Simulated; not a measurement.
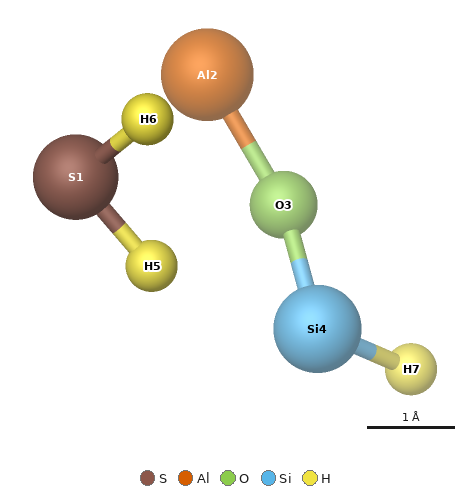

**Figure 1.** The structure (ball-and-stick view, seen at a tilt; atoms are numbered from 1 in the order of the input). Sticks mark near contacts.

## AlSiH3SO: single-point calculation

AlSiH3SO, computed with RKS wB97M-V/def2-TZVPP.

The geometry comes from this level: PBE0-D4/def2-TZVP.

## Output
```
Functional definition: wB97M-V
  name "wB97M-V"
  cite "Mardirossian & Head-Gordon, J. Chem. Phys. 144, 214110 (2016) doi:10.1063/1.4952647"
  cite "Becke, J. Chem. Phys. 107, 8554 (1997) doi:10.1063/1.475007"
  cite "Vydrov & Van Voorhis, J. Chem. Phys. 133, 244103 (2010) doi:10.1063/1.3521275"
  # Of w^i u^j: cxij and so on, Table III.
  parameter omega = 0.3/bohr
  parameter cx = 0.15
  parameter cx01 = 1.007
  parameter cx10 = 0.259
  parameter css00 = 0.443
  parameter css04 = -1.437
  parameter css10 = -4.535
  parameter css20 = -3.390
  parameter css43 = 4.278
  parameter cos00 = 1.000
  parameter cos10 = 1.358
  parameter cos20 = 2.924
  parameter cos21 = -8.812
  parameter cos60 = -1.390
  parameter cos61 = 9.142
  parameter b = 6.0
  parameter c = 0.01
  gx(w, u) = 1 - cx + cx01*u + cx10*w
  gss(w, u) = css00 + css04*u^4 + css10*w + css20*w^2 + css43*w^4*u^3
  gos(w, u) = cos00 + cos10*w + (cos20 + cos21*u)*w^2 + (cos60 + cos61*u)*w^6
  exchange = spin_sum(e_x_unif_sr(omega)*gx(b97_w, b97_u_x)) + cx*exact_x_sr(omega) + exact_x_lr(omega)
  correlation = spin_sum(e_c_pw_mod_same_spin*gss(b97_w, b97_u_same))
      + integral(e_c_pw_mod_opposite_spin*gos(b97_w_opposite, b97_u_opposite)) + vv10(b, c)
1182 factors; their error is unknown
250 factors; integrals over basis functions are off by at most 1.8e-5 eV
mean field evaluation 1: about -27399.8782 eV, gradient 5.9e1 eV
mean field evaluation 2: about -27391.7872 eV, gradient 9.0e1 eV
mean field evaluation 4: about -27406.1956 eV, gradient 1.8e0 eV
mean field evaluation 8: about -27406.2236 eV, gradient 3.6e-2 eV
mean field -27406.22365007 eV, -1007.1601425344 hartree, gradient 6.5e-5 eV, S^2 0.000000; 0 other end points of the search recorded, 0 dependent functions left out
reference -27406.22369904 eV, -1007.1601443341 hartree; 27, 27 occupied and 172, 172 virtual orbitals, 1182 factors
Total energy: -27406.22369904 eV, -1007.1601443341 hartree
```

This output came from the following input.

## Input file
```yaml
crystal:
  periodic: [false, false, false]
  atoms:
    - {symbol: S, position_ang: [-2.297780, 0.858334, -1.980574]}
    - {symbol: Al, position_ang: [0.528509, 2.097071, -0.931610]}
    - {symbol: O, position_ang: [0.723472, 0.521973, -0.218615]}
    - {symbol: Si, position_ang: [0.238561, -0.987311, 0.147894]}
    - {symbol: H, position_ang: [-1.900597, -0.225630, -1.270905]}
    - {symbol: H, position_ang: [-2.954562, 1.380511, -0.932883]}
    - {symbol: H, position_ang: [1.469020, -1.469517, 0.937491]}
basis:
  gaussian: {orbitals: def2-TZVPP}
hamiltonian: {xc: {name: wB97M-V}}
```

Run as:
```bash
dft run in.yaml --threads 2 --pin off --events-out ev --progress --plain --max-ram 4352MiB
```

## Results in brief

- outcome: converged
- total energy: −27406.2237 eV
- SCF solution under orbital rotations: stable
- hardware: 2 threads of Arm Neoverse V1, 23 GiB of memory available, shared host
- wall time: 12 s (CPU time 23 s)
- peak memory: 0.48 GiB
